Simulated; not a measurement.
# Structure of CuCl

CuCl, hexagonal, space group P6₃mc (No. 186); a = 3.716 Å and c = 6.184 Å. This is the relaxed structure, by PBEsol.

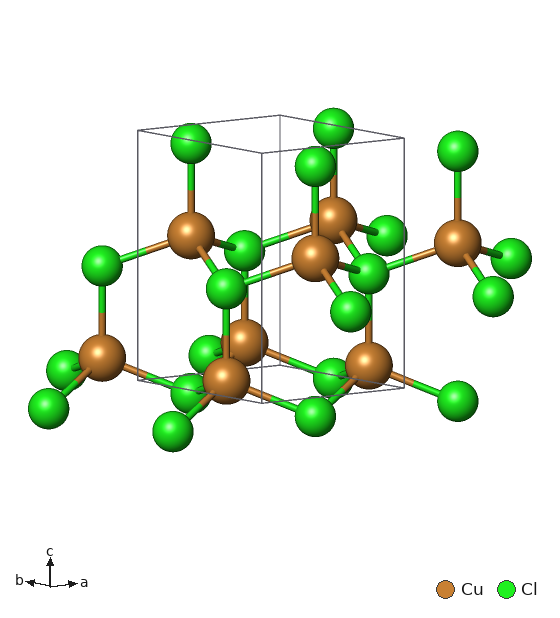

The frame is the conventional cell. Atoms beyond the cell are drawn where they complete the neighbours of those inside.

**By how many Cl atoms is Cu surrounded, and in which shape?** Four Cl, at the corners of a tetrahedron, 2.27–2.30 Å away.

**And seen from Cl: to which atoms is it bound?** To four Cu.

**Which formula do these two numbers give?** Each Cu has 4 bonds to Cl and each Cl has 4 to Cu, so there is 4/4 = 1 Cl for each Cu: CuCl.

This is not the usual form of CuCl, which has the space group F4̄3m.

Measured cost: 27 s on 4 threads of Arm Neoverse V1, shared host (cell relaxation, PBEsol, CuCl, 4 atoms, k-mesh 12×12×6, cutoff 420 eV).
